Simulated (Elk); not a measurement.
# MnGa4: moments or none

Wanted: the moments of MnGa4 and the energy gained by spin polarisation.

Program: Elk 11.2.3 (patched build). Level of theory: PBE; all-electron APW+lo, Dirac cores, scalar-relativistic bands. Results are calculated unless marked as measured.

The experiments to compare with:

“Antiferromagnetic ground state in the MnGa4 intermetallic compound” (2018, arxiv:1802.03256) reports for MnGa4, cubic PtHg4 type, by neutron powder diffraction (annealed stoichiometric polycrystalline sample, 1.5 K): moment (ordered moment per Mn) 0.8 ± 0.03 μB.

## (1) Set-up

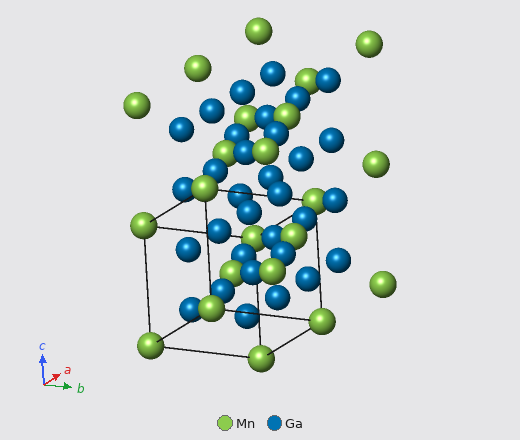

The starting structure, seen from a free direction (manganese green, gallium blue). 2×1×2 cells are drawn. This picture shows the conventional cell, with its axes. Some periodic images of atoms are drawn too.

The cell comes from a database of computed structures and need not be the stable phase.

## (2) Run 1 (ferro +)

The parallel start comes first: it fits the smallest cell, keeps the most symmetry and shows whether parallel moments form.

Moments are seeded by fields in the spheres (the last three columns under atoms), set against the wanted direction and reduced each loop.

The input, elk.in:

```
tasks
  0

xctype
  20

rgkmax
  7.0

nempty
  12

swidth
  0.005

reducebf
  0.5

epsengy
  1e-05

maxscl
  100

lmaxi
  3

spinpol
  .true.

sppath
  './'

avec
  -5.23806455170 5.23806455170 5.23806455170
  5.23806455170 -5.23806455170 5.23806455170
  5.23806455170 5.23806455170 -5.23806455170

atoms
  2
  'Mn.in'
  1
  0.0000000000 0.0000000000 0.0000000000   0.000000 0.000000 -0.105000
  'Ga.in'
  4
  0.0000000000 0.0000000000 0.5000000000   0.000000 0.000000 0.000000
  0.0000000000 0.5000000000 0.0000000000   0.000000 0.000000 0.000000
  0.5000000000 0.0000000000 0.0000000000   0.000000 0.000000 0.000000
  0.5000000000 0.5000000000 0.5000000000   0.000000 0.000000 0.000000

ngridk
  6 6 6
```

Launch:

```sh
$ OMP_NUM_THREADS=2 elk
```

Numbers of over 12 decimals in the logs are rounded to 6 here.

What it wrote:

```text
Warning(gndstate): core states of species 2 leak from the muffin-tin :   0.1707809587E-02

--- INFO.OUT ---
┌─────────────────────────┐
│ Elk code version 11.2.3 │
└─────────────────────────┘

All units are atomic (Hartree, Bohr, etc.)

┌─────────────────────────────────────────────────┐
│ Ground-state run starting from atomic densities │
└─────────────────────────────────────────────────┘

Lattice vectors :
  -5.238064552       5.238064552       5.238064552
   5.238064552      -5.238064552       5.238064552
   5.238064552       5.238064552      -5.238064552

Reciprocal lattice vectors :
  0.4885160594E-17  0.5997621111      0.5997621111
  0.5997621111      0.4885160594E-17  0.5997621111
  0.5997621111      0.5997621111      0.4885160594E-17

Unit cell volume      :    574.8738183
Brillouin zone volume :   0.4314863637

Muffin-tin inner radius fraction :   0.1000000000E-01

Nuclei treated as point charges

Species : 1 (Mn)
 parameters loaded from : Mn.in
 name : manganese
 nuclear charge    :   -25.00000000
 electronic charge :    25.00000000
 atomic mass :    100145.9370
 muffin-tin radius :    2.243148484
 number of radial points in muffin-tin :    993
 inner part over the whole radius :   0.9996597276E-02
 number on inner part of muffin-tin    :    699
 approximate nuclear radius :   0.7074591925E-04
 number of mesh points to nuclear radius :    331
 atomic positions (lattice), magnetic fields (Cartesian) :
  1 :   0.00000000  0.00000000  0.00000000    0.00000000  0.00000000 -0.10500000

Species : 2 (Ga)
 parameters loaded from : Ga.in
 name : gallium
 nuclear charge    :   -31.00000000
 electronic charge :    31.00000000
 atomic mass :    127097.2539
 muffin-tin radius :    2.243148484
 number of radial points in muffin-tin :    993
 inner part over the whole radius :   0.9993306840E-02
 number on inner part of muffin-tin    :    701
 approximate nuclear radius :   0.7562051033E-04
 number of mesh points to nuclear radius :    340
 atomic positions (lattice), magnetic fields (Cartesian) :
  1 :   0.00000000  0.00000000  0.50000000    0.00000000  0.00000000  0.00000000
  2 :   0.00000000  0.50000000  0.00000000    0.00000000  0.00000000  0.00000000
  3 :   0.50000000  0.00000000  0.00000000    0.00000000  0.00000000  0.00000000
  4 :   0.50000000  0.50000000  0.50000000    0.00000000  0.00000000  0.00000000

Total number of atoms per unit cell :    5
Total muffin-tin volume :    236.3919488
 ratio of muffin-tin to unit cell volume :   0.4112066706

Spin treatment :
 spin-polarised
 global magnetic field (Cartesian) :    0.000000000       0.000000000       0.000000000
 collinear magnetisation in z-direction

Number of Bravais lattice symmetries :   48
Number of crystal symmetries         :   48
Crystal has inversion symmetry
Real symmetric eigensolver will be used

k-point grid :      6     6     6
k-point offset :    0.000000000       0.000000000       0.000000000
k-point set is reduced with full crystal symmetry group
Total number of k-points :       16

Muffin-tin radius times maximum |G+k| :    7.000000000
 using average radius
Maximum |G+k| for APW functions       :    3.120613749
Maximum (1/2)|G+k|²                   :    4.869115084
Maximum |G| for potential and density :    12.00000000
Constant for pseudocharge density :    7
 order of it for each species :   14  14
 order of it for pair densities of each species (exact exchange by exxq0 0: 14) :   10  10
Radial integration step length :    1

G-vector grid sizes :     35    35    35
Number of G-vectors :    16757

Maximum angular momentum used for
 APW functions            :    8
 outer part of muffin-tin :    6
 inner part of muffin-tin :    3

Total nuclear charge    :   -149.0000000
Total core charge       :    82.00000000
Total valence charge    :    67.00000000
Total excess charge     :    0.000000000
Total electronic charge :    149.0000000

Effective Wigner radius, rₛ :   0.9729694796

Number of empty states         :     60
Total number of valence states :    188
Total number of core states    :     82

Third-order local-orbitals added for an l without core states : T
Total number of local-orbitals :     99

Exchange-correlation functional :     20     0     0
 Perdew-Burke-Ernzerhof, Phys. Rev. Lett. 77, 3865 (1996)
 gradient requirement :    1
 generalised gradient approximation (GGA)

Smearing type :    3
 Fermi-Dirac
Smearing width :   0.5000000000E-02
Effective electronic temperature (K) :    1578.875124

Mixing type :    3
 Broyden mixing, J. Phys. A: Math. Gen. 17, L317 (1984)

Kohn-Sham potential initialised from atomic data

┌──────────────────────────────┐
│ Self-consistent loop started │
└──────────────────────────────┘

┌─────────────────┐
│ Loop number : 1 │
└─────────────────┘

Energies :
 Fermi                       :     0.129782
 sum of occupied eigenvalues :     -5144.0932409567
 electron kinetic            :      9108.6682775758
 core electron kinetic       :      8447.3694881964
 Coulomb                     :     -17687.398693771
 Coulomb potential           :     -13761.942954566
 nuclear-nuclear             :     -1268.2960072395
 electron-nuclear            :     -19111.139171005
 Hartree                     :      2692.0364844738
 Madelung                    :     -10806.427216488
 xc potential                :     -490.76278314329
 xc effective B-field        :    -0.25021676532367E-01
 external B-field            :      0.000000
 exchange                    :     -348.94041277021
 correlation                 :     -7.207193
 electron entropic           :    -0.35608702259773E-02
 total energy                :     -8934.8815832241
 (external B-field energy excluded from total)

Density of states at Fermi energy :    42.57463081
 (states/Hartree/unit cell)

Estimated indirect band gap :   0.4534691494E-02
 from k-point 2 to k-point 12
Estimated direct band gap   :   0.1834689981E-01
 at k-point 5

Charges :
 core                        :    82.00000000
 valence                     :    67.00000000
 interstitial                :    6.679435798
 muffin-tins (core leakage)
  species : 1 (Mn)
   atom 1                    :    25.85498469     ( -0.2207844698E-06)
  species : 2 (Ga)
   atom 1                    :    29.11639488     (  0.1790612753E-02)
   atom 2                    :    29.11639488     (  0.1790612753E-02)
   atom 3                    :    29.11639488     (  0.1790612753E-02)
   atom 4                    :    29.11639488     (  0.1790612753E-02)
 total in muffin-tins        :    142.3205642
 total calculated charge     :    148.9924164
 total charge                :    149.0000000
 error                       :   0.7583596516E-02

Moments :
 interstitial                :  -0.4469248949E-01
 muffin-tins
  species : 1 (Mn)
   atom 1                    :    1.071273476
  species : 2 (Ga)
   atom 1                    :  -0.2448267908E-01
   atom 2                    :  -0.2448267908E-01
   atom 3                    :  -0.2448267908E-01
   atom 4                    :  -0.2448267908E-01
 total in muffin-tins        :   0.9733427600
 total moment                :   0.9286502706

┌─────────────────┐
│ Loop number : 2 │
└─────────────────┘

Energies :
 Fermi                       :     0.133501
 sum of occupied eigenvalues :     -5143.8401683472
 electron kinetic            :      9108.9018594059
 core electron kinetic       :      8447.8993655294
 Coulomb                     :     -17686.800623908
 Coulomb potential           :     -13763.504554248
 nuclear-nuclear             :     -1268.2960072395
 electron-nuclear            :     -19108.331622696
 Hartree                     :      2689.8270060269
 Madelung                    :     -10805.048346784
 xc potential                :     -489.17932244541
 xc effective B-field        :    -0.27228474756710E-01
 external B-field            :      0.000000
 exchange                    :     -348.81756224982
 correlation                 :     -7.206294
 electron entropic           :    -0.35502711107801E-02
 total energy                :     -8933.9261707454
 (external B-field energy excluded from total)

Density of states at Fermi energy :    42.39989089
 (states/Hartree/unit cell)

Estimated indirect band gap :   0.6461565897E-02
 from k-point 2 to k-point 12
Estimated direct band gap   :   0.1597449181E-01
 at k-point 5

Charges :
 core                        :    82.00000000
 valence                     :    67.00000000
 interstitial                :    6.767946229
 muffin-tins (core leakage)
  species : 1 (Mn)
   atom 1                    :    25.68393769     ( -0.2207842105E-06)
  species : 2 (Ga)
   atom 1                    :    29.13702902     (  0.1788086845E-02)
   atom 2                    :    29.13702902     (  0.1788086845E-02)
   atom 3                    :    29.13702902     (  0.1788086845E-02)
   atom 4                    :    29.13702902     (  0.1788086845E-02)
 total in muffin-tins        :    142.2320538
 total calculated charge     :    148.9924309
 total charge                :    149.0000000
 error                       :   0.7569112736E-02

Moments :
 interstitial                :  -0.6070383634E-01
 muffin-tins
  species : 1 (Mn)
   atom 1                    :    1.124818763
  species : 2 (Ga)
   atom 1                    :  -0.2920658532E-01
   atom 2                    :  -0.2920658532E-01
   atom 3                    :  -0.2920658532E-01
   atom 4                    :  -0.2920658532E-01
 total in muffin-tins        :    1.007992422
 total moment                :   0.9472885854

RMS change in Kohn-Sham potential (target) :    3.107784934     (  0.1000000000E-05)
Absolute change in total energy (target)   :   0.9554124787     (  0.1000000000E-04)

[... loops 3 to 21 left out ...]

┌──────────────────┐
│ Loop number : 22 │
└──────────────────┘

Energies :
 Fermi                       :     0.251286
 sum of occupied eigenvalues :     -5133.5051962433
 electron kinetic            :      9103.9182990162
 core electron kinetic       :      8447.0993601252
 Coulomb                     :     -17683.905847532
 Coulomb potential           :     -13775.717159570
 nuclear-nuclear             :     -1268.2960072395
 electron-nuclear            :     -19089.685733854
 Hartree                     :      2674.0758935614
 Madelung                    :     -10796.047267747
 xc potential                :     -461.70209757059
 xc effective B-field        :    -0.42329552726292E-02
 external B-field            :      0.000000
 exchange                    :     -347.95583055013
 correlation                 :     -7.201677
 electron entropic           :    -0.53027652063503E-02
 total energy                :     -8935.1503586347
 (external B-field energy excluded from total)

Density of states at Fermi energy :    62.71759553
 (states/Hartree/unit cell)

Estimated indirect band gap :   0.1412704443E-02
 from k-point 15 to k-point 10
Estimated direct band gap   :   0.1368309765E-01
 at k-point 5

Charges :
 core                        :    82.00000000
 valence                     :    67.00000000
 interstitial                :    7.623018574
 muffin-tins (core leakage)
  species : 1 (Mn)
   atom 1                    :    23.81541324     ( -0.2207851981E-06)
  species : 2 (Ga)
   atom 1                    :    29.39039205     (  0.1707809739E-02)
   atom 2                    :    29.39039205     (  0.1707809739E-02)
   atom 3                    :    29.39039205     (  0.1707809739E-02)
   atom 4                    :    29.39039205     (  0.1707809739E-02)
 total in muffin-tins        :    141.3769814
 total calculated charge     :    148.9928309
 total charge                :    149.0000000
 error                       :   0.7169060493E-02

Moments :
 interstitial                :  -0.5977907436E-02
 muffin-tins
  species : 1 (Mn)
   atom 1                    :   0.4076404316
  species : 2 (Ga)
   atom 1                    :  -0.9171437418E-02
   atom 2                    :  -0.9171437418E-02
   atom 3                    :  -0.9171437418E-02
   atom 4                    :  -0.9171437418E-02
 total in muffin-tins        :   0.3709546819
 total moment                :   0.3649767745

RMS change in Kohn-Sham potential (target) :   0.9966646719E-06 (  0.1000000000E-05)
Absolute change in total energy (target)   :   0.7749751603E-05 (  0.1000000000E-04)

Convergence targets achieved

┌──────────────────┐
│ Loop number : 23 │
└──────────────────┘

Energies :
 Fermi                       :     0.251283
 sum of occupied eigenvalues :     -5133.5051952106
 electron kinetic            :      9103.9182811539
 core electron kinetic       :      8447.0993494778
 Coulomb                     :     -17683.905840367
 Coulomb potential           :     -13775.717176049
 nuclear-nuclear             :     -1268.2960072395
 electron-nuclear            :     -19089.685701199
 Hartree                     :      2674.0758680708
 Madelung                    :     -10796.047252343
 xc potential                :     -461.70204897708
 xc effective B-field        :    -0.42456395709216E-02
 external B-field            :      0.000000
 exchange                    :     -347.95583685127
 correlation                 :     -7.201676
 electron entropic           :    -0.53012819265072E-02
 total energy                :     -8935.1503735283
 (external B-field energy excluded from total)

Density of states at Fermi energy :    62.69765191
 (states/Hartree/unit cell)

Estimated indirect band gap :   0.1439141959E-02
 from k-point 15 to k-point 10
Estimated direct band gap   :   0.1367285113E-01
 at k-point 5

Charges :
 core                        :    82.00000000
 valence                     :    67.00000000
 interstitial                :    7.623020437
 muffin-tins (core leakage)
  species : 1 (Mn)
   atom 1                    :    23.81540963     ( -0.2207854433E-06)
  species : 2 (Ga)
   atom 1                    :    29.39039248     (  0.1707809587E-02)
   atom 2                    :    29.39039248     (  0.1707809587E-02)
   atom 3                    :    29.39039248     (  0.1707809587E-02)
   atom 4                    :    29.39039248     (  0.1707809587E-02)
 total in muffin-tins        :    141.3769796
 total calculated charge     :    148.9928309
 total charge                :    149.0000000
 error                       :   0.7169066860E-02

Moments :
 interstitial                :  -0.6030689077E-02
 muffin-tins
  species : 1 (Mn)
   atom 1                    :   0.4082701188
  species : 2 (Ga)
   atom 1                    :  -0.9193595596E-02
   atom 2                    :  -0.9193595596E-02
   atom 3                    :  -0.9193595596E-02
   atom 4                    :  -0.9193595596E-02
 total in muffin-tins        :   0.3714957364
 total moment                :   0.3654650473

┌──────────────────────────────┐
│ Self-consistent loop stopped │
└──────────────────────────────┘

Warning : core states of species 2 leak from the muffin-tin :   0.1707809587E-02

Wrote STATE.OUT
```

The job ended after 4.4 min (2 threads of Arm Neoverse V2, shared host; peak memory 0.27 GiB).

Spin moment in the muffin-tin sphere by atom:

| atom | spin moment in the muffin-tin sphere (μB) |
| --- | --- |
| Mn1 | 0.408 |
| Ga2 | -0.009 |
| Ga3 | -0.009 |
| Ga4 | -0.009 |
| Ga5 | -0.009 |

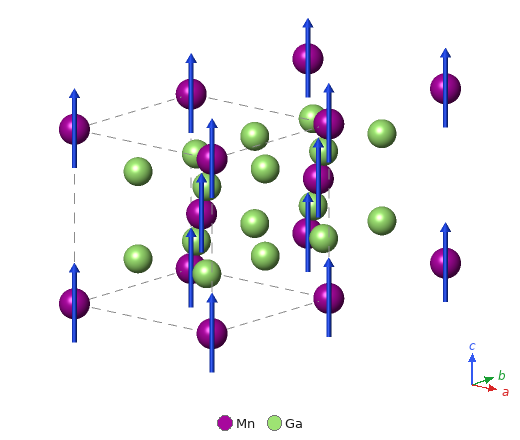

Spin moment in the muffin-tin sphere as arrows, the longest 0.408 μB. Up and down stand for the sign. Arrows give size and sign along the axis of quantisation, drawn up and down the page. 1×2×1 conventional cells are drawn. Some periodic images of atoms are drawn too.

This step gave:

```yaml
density_of_states_at_the_fermi_level: 2.304 states/eV/cell
moment_between_the_spheres: -0.006031 μB
magnetization: 0.3655 μB
final_state: ferromagnetic
```

After 23 cycles the largest moment stands at 0.408 μB.

[end of part 1 of 2]

[Logs and program files are shortened in this print: banners, set-up blocks, solver, clock and traceback lines can be left out without a mark of their own.]

[Logs are printed without paths, hosts, clocks, repeated set-up lines and the standing remarks that a program may print on its own settings, such as how far it seeks lower states.]

[Hosts, paths, dates, database ids (printed as entryN), source tags and the programs' standing remarks are cut or masked in the printed files.]

[Where a cell is said to come from a database of computed structures, the database is the Materials Project.]
